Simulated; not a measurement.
**Li: 5 runs along one coordinate**

System: Li (I4/mmm, 1 atom in the cell).
Method: DFT LDA, scalar-relativistic, plane waves, PAW, no spin polarisation.

The 5 runs differ only in the geometry, by a strain of the cell at fixed fractional positions. Against run 3, the strain is εxx = η and εyy = η. The structure derives from an entry of the Crystallography Open Database.

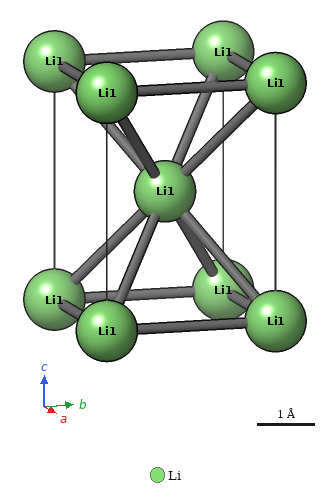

Figure 1. The structure of run 3 (ball-and-stick view of the cell 2 times as large as that of the calculation, set on its symmetry axes, seen slightly off an axis; atoms are numbered from 1 in the order of the input).

## Input of run 3
```yaml
crystal:
  lattice:
    - [0.0, 2.202, 2.13594]
    - [2.202, 0.0, 2.13594]
    - [2.202, 2.202, 0.0]
  atoms:
    - { symbol: Li, position: [0.0, 0.0, 0.0] }
basis:
  ecutwfc: 420
kpoints:
  mp_grid: { grid: [18, 18, 18] }
hamiltonian:
  xc: lda
scf:
  occupations: { method: gaussian, width: 0.15 }
output:
  forces: true
  stress: true
  eigenvalues: true
```

Run 2 differs from it as follows:
```diff
-    - [0.0, 2.202, 2.13594]
-    - [2.202, 0.0, 2.13594]
-    - [2.202, 2.202, 0.0]
+    - [0.0, 2.16897, 2.13594]
+    - [2.16897, 0.0, 2.13594]
+    - [2.16897, 2.16897, 0.0]
```

## Results, with one run withheld

```csv
run,strain parameter η (%),"free energy per atom, from the lowest run given (meV)",pressure (GPa)
1,−3.0000,0.00,−0.42
2,−1.5000,?,?
3,0.0000,6.39,−1.16
4,1.5000,11.76,−1.47
5,3.0000,18.36,−1.74
```

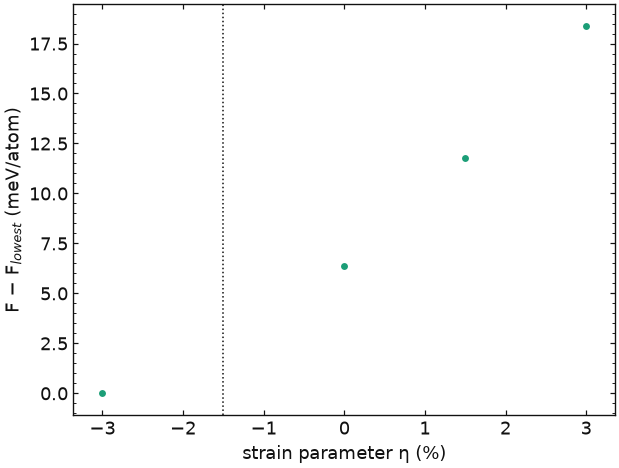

Figure 2. Free energy per atom of the runs given; the dotted line marks run 2.

What should run 2 give?

A quadratic polynomial in the coordinate, fitted to the 4 runs given, misses them by at most 0.05 meV per atom. With x = η − 0.3750, it reads F = 7.6181 + 3.294 x + 0.30667 x² (meV per atom). At run 2 it gives 2.52 meV per atom, and the run itself gives 2.41. The fit has no minimum inside this range.

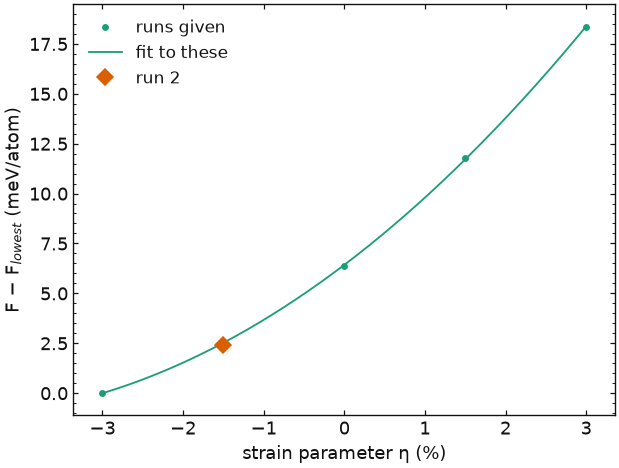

Figure 3. The fit and the withheld run.

## Output, shortened to warnings, some set-up lines, iterations and results (run 2)
```
Basis set: ecut = 420 eV, 403 PW (Γ)
Symmetry: 16 space group operations
k-points: 480 of 5832
Initial density: superposition of atomic densities (neutral atoms: chi_scale 0, normalization atom), corrected by the library's trained network
[...]
SCF iter   1: F=—  HF=-201.647192 eV  |F-HF|=—  |Δ(HF+E_count)|=         —  Δρ=4.42e-3  dr2=1.07e-3  ethr=1.77e-3  ⟨swp⟩=3.4  Hψ=21928  notcnv=0
SCF iter   2: F=—  HF=-201.643519 eV  |F-HF|=—  |Δ(HF+E_count)|=   3.67e-3  Δρ=1.73e-3  dr2=1.65e-4  ethr=3.56e-5  ⟨swp⟩=2.1  Hψ=7250  notcnv=0
SCF iter   3: F=—  HF=-201.642904 eV  |F-HF|=—  |Δ(HF+E_count)|=   6.15e-4  Δρ=7.33e-5  dr2=1.39e-6  ethr=5.50e-6  ⟨swp⟩=2.0  Hψ=3460  notcnv=0
SCF iter   4: F=—  HF=-201.642903 eV  |F-HF|=—  |Δ(HF+E_count)|=   9.42e-8  Δρ=3.16e-6  dr2=2.27e-9  ethr=4.64e-8  ⟨swp⟩=1.0  Hψ=2725  notcnv=0
SCF iter   5: F=-201.642903 eV  HF=-201.642903 eV  |F-HF|=1.14e-12  |Δ(HF+E_count)|=  9.70e-10  Δρ=8.91e-8  dr2=8.58e-13  ethr=7.58e-11  ⟨swp⟩=1.4  Hψ=2936  notcnv=0
SCF iter   6: F=-201.642903 eV  HF=-201.642903 eV  |F-HF|=5.68e-14  |Δ(HF+E_count)|=  2.81e-12  Δρ=2.85e-9  dr2=5.25e-16  ethr=1.00e-12  ⟨swp⟩=1.9  Hψ=8716  notcnv=0
SCF 1 converged in 6 iterations: F = -201.642903 eV  dr2 = 5.25e-16
SCF converged after 6 iterations
Free energy (F): -201.642903 eV
Harris-Foulkes:  -201.642903 eV  (|F-HF|=5.68e-14)
Internal energy: -201.638257 eV  (E = F + TS)
E sigma→0 (E₀):  -201.640580 eV
Entropy (-TS):   -0.004646 eV (-4.646 meV/atom)
Fermi energy:    0.937910 eV
--- Per-component energies (eV) ---
  E_band       = -89.717240
  E_kinetic    = 21.187084
  E_local      = -131.513230  (includes V_loc(G=0)·N_el)
  E_nonlocal   = -33.087619
  E_hartree    = 38.922583
  E_xc         = -9.843998
  E_vxc        = -12.827589  (∫ρ·V_xc dr)
  E_paw        = -18.465264  (= ΣΔE_a)
  E_vpaw       = -11.321061  (= ΣTr[D̂ρ^β])
  E_aug_tail   = 0.000008  (compensation charges beyond the density's cutoff)
  E_ewald      = -68.837821
  E_smearing   = -0.004646  (= −TS)
  E_closure    = -0.000000  (closes the sum)
  Σ components = -201.642903   (vs F -201.642903, Δ=0.00e0)
--- Forces (eV/Å), atoms counted from 1 ---
  atom   1  Li     0.00000000    -0.00000000    -0.00000000
  max |Σ_I F_I| component: 2.16e-32 eV/Å
--- Stress (GPa, compression-positive) ---
       -0.844004      -0.000000       0.000000
       -0.000000      -0.844004       0.000000
        0.000000       0.000000      -0.742750
  P = ⅓ Tr σ = -0.8103 GPa (-8.103 kbar)
```

Run times: 5 timed runs behind this (LDA single point) took 0.99 to 3.3 s of wall time each (median 2.3 s), on one thread (processor not recorded). The program was a development build.
